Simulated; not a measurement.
# BiF3: one candidate structure

Where does BiF3 go from the start given, structure reported for this formula (Pnma, No. 62)?

Computed with an electronic-structure code (DFT PBE, scalar-relativistic, plane waves, PAW, unless a step's input says otherwise).

**1. The structure to begin with**

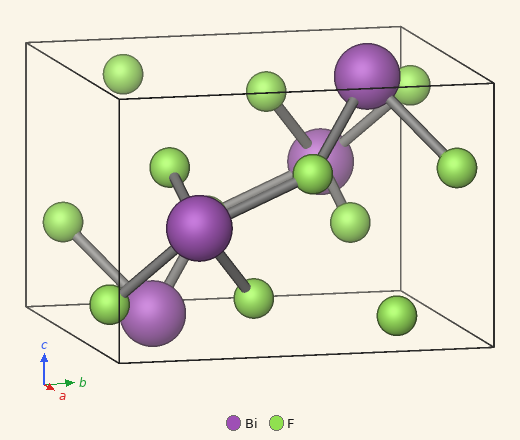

Start, viewed slightly off an axis; bismuth purple, fluorine green.

Structure file:

```
CELL_PARAMETERS angstrom
6.56140 0.00000 0.00000
0.00000 7.01530 0.00000
0.00000 0.00000 4.84140
ATOMIC_POSITIONS crystal
Bi 0.35470 0.25000 0.03490
Bi 0.14530 0.75000 0.53490
Bi 0.85470 0.25000 0.46510
Bi 0.64530 0.75000 0.96510
F 0.16520 0.05770 0.35280
F 0.33480 0.94230 0.85280
F 0.66520 0.44230 0.14720
F 0.83480 0.55770 0.64720
F 0.83480 0.94230 0.64720
F 0.66520 0.05770 0.14720
F 0.33480 0.55770 0.85280
F 0.16520 0.44230 0.35280
F 0.53610 0.25000 0.62710
F 0.96390 0.75000 0.12710
F 0.03610 0.25000 0.87290
F 0.46390 0.75000 0.37290
```

**2. A first look at the start**

Contents of input.yaml:

```yaml
crystal:
  lattice:
    - [6.5614, 0.0, 0.0]
    - [0.0, 7.0153, 0.0]
    - [0.0, 0.0, 4.8414]
  atoms:
    - { symbol: Bi, position: [0.3547, 0.25, 0.0349] }
    - { symbol: Bi, position: [0.1453, 0.75, 0.5349] }
    - { symbol: Bi, position: [0.8547, 0.25, 0.4651] }
    - { symbol: Bi, position: [0.6453, 0.75, 0.9651] }
    - { symbol: F, position: [0.1652, 0.0577, 0.3528] }
    - { symbol: F, position: [0.3348, 0.9423, 0.8528] }
    - { symbol: F, position: [0.6652, 0.4423, 0.1472] }
    - { symbol: F, position: [0.8348, 0.5577, 0.6472] }
    - { symbol: F, position: [0.8348, 0.9423, 0.6472] }
    - { symbol: F, position: [0.6652, 0.0577, 0.1472] }
    - { symbol: F, position: [0.3348, 0.5577, 0.8528] }
    - { symbol: F, position: [0.1652, 0.4423, 0.3528] }
    - { symbol: F, position: [0.5361, 0.25, 0.6271] }
    - { symbol: F, position: [0.9639, 0.75, 0.1271] }
    - { symbol: F, position: [0.0361, 0.25, 0.8729] }
    - { symbol: F, position: [0.4639, 0.75, 0.3729] }
basis:
  ecutwfc: 420
kpoints:
  mp_grid: { grid: [4, 4, 4] }
hamiltonian:
  xc: pbe
scf:
  occupations: { method: gaussian, width: 0.1 }
  lower_state_search: "off"
output:
  forces: true
  stress: true
  eigenvalues: true
```

Run with:

```bash
dft run input.yaml --threads 1 --pin off --max-ram 2560MiB --backend cpu --events-out ev --progress --plain --runs-dir out
```

Output:

```text
Warning: RAYON_NUM_THREADS=1 ignored (pool sized by the plan → 1); use --threads N
Engine: dft, aarch64-unknown-linux-gnu
Pseudopotentials: kind: paw
Pseudopotential: Bi, paw, valence charge 15, recommended cutoff 420 eV (normal), Bi.paw
Pseudopotential: F, paw, valence charge 7, recommended cutoff 420 eV (normal), F.paw
Functional definition: PBE
  parameter kappa = 0.804
  parameter beta = 0.06672455060314922
  exchange = pbe_x(kappa = kappa, mu = beta*pi^2/3)
  correlation = pbe_c(beta = beta)
Crystal: 16 atoms, lattice volume = 222.851 Å³
Basis set: ecut = 420 eV, 4335 PW (Γ), exchange–correlation on 90×96×72 points (8 copies of the dense FFT grid, shifted against one another)
Bands: 88, of which v1, the nominal top of the filled ones, is band 72 counted from 1 (71 counted from 0)
Symmetry: 8 space group operations
Space group: Pnma (ITA 62), of the structure as read, at distance tolerance 6.1e-5 Å
k-points: 27 of 64
Non-local potential: Bi, projectors of the file, l = 0: 2, l = 1: 2, l = 2: 2, l = 3: 2
Non-local potential: F, projectors of the file, l = 0: 2, l = 1: 2, l = 2: 1
PAW form: soft (Blöchl's): semilocal exchange-correlation on the pseudo side does not see the compensation charge
PAW one-centre angular grid: Bi, 590 points (default); XC on 64 Gauss nodes
PAW one-centre angular grid: F, 110 points (default); XC on 64 Gauss nodes
Initial density: superposition of atomic densities (neutral atoms: chi_scale 0, normalization atom), corrected by the library's trained network
Initial wavefunctions: pseudopotential atomic-orbital guess
Functional: x = pbe(κ = 0.804, μ = 0.2195149727645171), c = pbe(β = 0.06672455060314922)
SCF iter   1: F=—  HF=-59291.824425 eV  |F-HF|=—  |Δ(HF+E_count)|=         —  Δρ=1.89e-3  dr2=1.80e-3  ethr=1.77e-3  ⟨swp⟩=6.3  Hψ=9089  notcnv=0  defer=2
preconditioner: auto → Resta (q_TF=auto, 2.537 Å⁻¹)  ε∞=3.4  [insulator: Δε(μ)=4.793 eV  Ē_g=19.119 eV  σ=0.100 eV  W_gap=1.00  n_scr=62 (ndim 8)  ℏωp=29.8 eV  f_vac=0.072  D(μ)=0.00/eV (n_scr^D=0)  ε∞_Penn≈3.4]
SCF iter   2: F=—  HF=-59291.830071 eV  |F-HF|=—  |Δ(HF+E_count)|=   5.65e-3  Δρ=1.04e-3  dr2=5.51e-4  ethr=1.25e-6  ⟨swp⟩=3.0  Hψ=6120  notcnv=0  defer=8
SCF iter   3: F=—  HF=-59291.831191 eV  |F-HF|=—  |Δ(HF+E_count)|=   1.12e-3  Δρ=4.07e-4  dr2=2.41e-4  ethr=3.83e-7  ⟨swp⟩=2.0  Hψ=4041  notcnv=0
automatic band count: iteration 3 solves 84 bands in place of 88: the levels show a gap, and the empty bands left out lie too high to hold charge; the band table lists the bands solved (type scf.n_extra_bands for more)
SCF iter   4: F=—  HF=-59291.831173 eV  |F-HF|=—  |Δ(HF+E_count)|=   1.82e-5  Δρ=8.15e-5  dr2=6.99e-6  ethr=1.67e-7  ⟨swp⟩=2.0  Hψ=3088  notcnv=0
SCF iter   5: F=—  HF=-59291.831419 eV  |F-HF|=—  |Δ(HF+E_count)|=   2.46e-4  Δρ=3.07e-5  dr2=1.42e-6  ethr=4.86e-9  ⟨swp⟩=2.0  Hψ=4051  notcnv=0
SCF iter   6: F=—  HF=-59291.831421 eV  |F-HF|=—  |Δ(HF+E_count)|=   1.96e-6  Δρ=1.05e-5  dr2=1.44e-7  ethr=9.86e-10  ⟨swp⟩=2.6  Hψ=3862  notcnv=0
SCF iter   7: F=-59291.831421 eV  HF=-59291.831421 eV  |F-HF|=2.14e-8  |Δ(HF+E_count)|=   1.57e-8  Δρ=5.64e-6  dr2=4.01e-8  ethr=6.94e-11  ⟨swp⟩=8.9  Hψ=9490  notcnv=0
SCF 1 converged in 7 iterations: F = -59291.831421 eV  dr2 = 4.01e-8
SCF converged after 7 iterations
Free energy (F): -59291.831421 eV
Harris-Foulkes:  -59291.831421 eV  (|F-HF|=2.14e-8)
Internal energy: -59291.831421 eV  (E = F + TS)
E sigma→0 (E₀):  -59291.831421 eV
Fermi energy:    8.486443 eV
--- Per-component energies (eV) ---
  E_band       = -717.435797
  E_kinetic    = 3680.706722
  E_local      = -12091.482640  (includes V_loc(G=0)·N_el)
  E_nonlocal   = 3144.088159
  E_hartree    = 4149.027242
  E_xc         = -1570.295770
  E_vxc        = -1812.204916  (∫ρ·V_xc dr)
  E_paw        = -45055.942017  (= ΣΔE_a)
  E_vpaw       = -1936.636315  (= ΣTr[D̂ρ^β])
  E_aug_tail   = 0.023029  (compensation charges beyond the density's cutoff)
  E_ewald      = -11547.956146
  E_smearing   = -0.000000  (= −TS)
  E_closure    = -0.000000  (closes the sum)
  Σ components = -59291.831421   (vs F -59291.831421, Δ=0.00e0)
--- Forces (eV/Å), atoms counted from 1 ---
  atom   1  Bi     0.16918904    -0.00000000     0.11939053
  atom   2  Bi    -0.16918904    -0.00000000     0.11939053
  atom   3  Bi     0.16918904     0.00000000    -0.11939053
  atom   4  Bi    -0.16918904     0.00000000    -0.11939053
  atom   5  F     -0.02732795     0.08541608     0.02329379
  atom   6  F      0.02732795    -0.08541608     0.02329379
  atom   7  F     -0.02732795    -0.08541608    -0.02329379
  atom   8  F      0.02732795     0.08541608    -0.02329379
  atom   9  F      0.02732795    -0.08541608    -0.02329379
  atom  10  F     -0.02732795     0.08541608    -0.02329379
  atom  11  F      0.02732795     0.08541608     0.02329379
  atom  12  F     -0.02732795    -0.08541608     0.02329379
  atom  13  F     -0.04757864    -0.00000000    -0.09359424
  atom  14  F      0.04757864    -0.00000000    -0.09359424
  atom  15  F     -0.04757864     0.00000000     0.09359424
  atom  16  F      0.04757864     0.00000000     0.09359424
  max |Σ_I F_I| component: 4.86e-17 eV/Å
--- Stress (GPa, compression-positive) ---
        4.314221      -0.000000      -0.000000
       -0.000000       4.909747       0.000000
       -0.000000       0.000000       4.816556
  P = ⅓ Tr σ = 4.6802 GPa (46.802 kbar)
--- Band table (eV; the first three rows and the last of 27) ---
  k-point 0: bands = ["-15.9778", "-15.9092", "-15.7812", "-15.7757", "-15.6442", "-15.5975", "-15.5961", "-15.5205", "-15.5006", "-15.4462", "-15.1473", "-15.1108", "-15.0838", "-15.0724", "-15.0720", "-15.0670", "-15.0562", "-15.0543", "-15.0476", "-15.0148", "-14.9982", "-14.9960", "-14.8407", "-14.7153", "-14.6348", "-14.3024", "-14.1648", "-14.1639", "-14.0758", "-14.0107", "-13.8664", "-13.8614", "-3.5099", "-2.8106", "-2.7895", "-0.6996", "1.3157", "1.4985", "1.6762", "1.7122", "2.1845", "2.4169", "2.4771", "2.5538", "2.8647", "2.8833", "3.0253", "3.0591", "3.2273", "3.3552", "3.3953", "3.4604", "3.4616", "3.5244", "3.8419", "3.9024", "3.9026", "3.9730", "4.0606", "4.1006", "4.2148", "4.3086", "4.3091", "4.6767", "4.6809", "4.7357", "4.7548", "4.7840", "4.9478", "5.8032", "5.8419", "6.0830", "10.9354", "11.2218", "11.5497", "11.7963", "12.1371", "12.9519", "12.9823", "13.2507", "13.8673", "13.9480", "14.1016", "14.5535"]
  k-point 1: bands = ["-15.9451", "-15.8819", "-15.7403", "-15.6894", "-15.6318", "-15.6037", "-15.6030", "-15.5688", "-15.5456", "-15.5296", "-15.3173", "-15.2067", "-15.0855", "-15.0717", "-15.0660", "-15.0627", "-15.0534", "-15.0531", "-15.0189", "-14.9999", "-14.9980", "-14.8878", "-14.7734", "-14.5829", "-14.5110", "-14.2470", "-14.2001", "-14.1962", "-14.1585", "-14.0254", "-13.9316", "-13.9252", "-3.3003", "-2.9438", "-2.8068", "-1.3307", "1.5421", "1.5467", "1.5646", "1.8921", "2.0974", "2.4122", "2.4414", "2.6373", "2.8445", "2.9466", "2.9784", "3.0446", "3.1822", "3.4147", "3.4712", "3.6417", "3.7144", "3.7763", "3.8624", "3.9752", "3.9786", "4.0317", "4.1144", "4.1490", "4.1689", "4.3126", "4.4209", "4.4256", "4.6289", "4.6694", "4.8061", "4.8264", "4.9422", "5.6137", "5.6848", "5.9192", "10.8926", "11.4172", "11.4484", "11.7975", "12.4054", "12.7770", "13.1103", "13.1854", "13.2296", "13.8802", "14.0753", "14.1626"]
  k-point 2: bands = ["-15.8681", "-15.8681", "-15.6825", "-15.6825", "-15.6622", "-15.6622", "-15.5947", "-15.5947", "-15.4787", "-15.4787", "-15.4115", "-15.4115", "-15.0802", "-15.0802", "-15.0630", "-15.0630", "-15.0511", "-15.0511", "-15.0098", "-15.0098", "-14.9589", "-14.9589", "-14.4607", "-14.4607", "-14.4144", "-14.4144", "-14.1598", "-14.1598", "-14.1243", "-14.1243", "-14.0386", "-14.0386", "-3.0957", "-3.0957", "-2.3310", "-2.3310", "1.5794", "1.5794", "1.8483", "1.8483", "2.0215", "2.0215", "2.6923", "2.6923", "2.7785", "2.7785", "3.1294", "3.1294", "3.4405", "3.4405", "3.5942", "3.5942", "3.9839", "3.9839", "4.0119", "4.0119", "4.1007", "4.1007", "4.1270", "4.1270", "4.2773", "4.2773", "4.3482", "4.3482", "4.5572", "4.5572", "4.8976", "4.8976", "5.1739", "5.1739", "5.5460", "5.5460", "11.0738", "11.0738", "12.0482", "12.0482", "12.1921", "12.1921", "13.1386", "13.1386", "13.6714", "13.6714", "13.7587", "13.7587"]
  k-point 26: bands = ["-15.8377", "-15.8377", "-15.8377", "-15.8377", "-15.6307", "-15.6307", "-15.6307", "-15.6307", "-15.3427", "-15.3427", "-15.3427", "-15.3427", "-15.0633", "-15.0633", "-15.0633", "-15.0633", "-15.0218", "-15.0218", "-15.0218", "-15.0218", "-14.7599", "-14.7599", "-14.7599", "-14.7599", "-14.4228", "-14.4228", "-14.4228", "-14.4228", "-13.9546", "-13.9546", "-13.9546", "-13.9546", "-2.6611", "-2.6611", "-2.6611", "-2.6611", "1.5358", "1.5358", "1.5358", "1.5358", "2.1828", "2.1828", "2.1828", "2.1828", "2.8959", "2.8959", "2.8959", "2.8959", "3.6859", "3.6859", "3.6859", "3.6859", "3.9948", "3.9948", "3.9948", "3.9948", "4.2270", "4.2270", "4.2270", "4.2270", "4.3492", "4.3492", "4.3492", "4.3492", "4.6767", "4.6767", "4.6767", "4.6767", "5.6066", "5.6066", "5.6066", "5.6066", "10.9933", "10.9933", "10.9933", "10.9933", "12.7889", "12.7889", "12.7889", "12.7889", "14.1291", "14.1291", "14.1291", "14.1291"]
```

Wall time 25 s (1 thread of Arm Neoverse V2, shared host); peak memory 0.66 GiB.

From the probe: pressure 4.7 GPa, largest force 0.21 eV/Å, gap on this mesh 4.79 eV. With stress or forces this large, a rough relaxation on a coarse mesh goes ahead of the careful one.

[end of part 1 of 3]
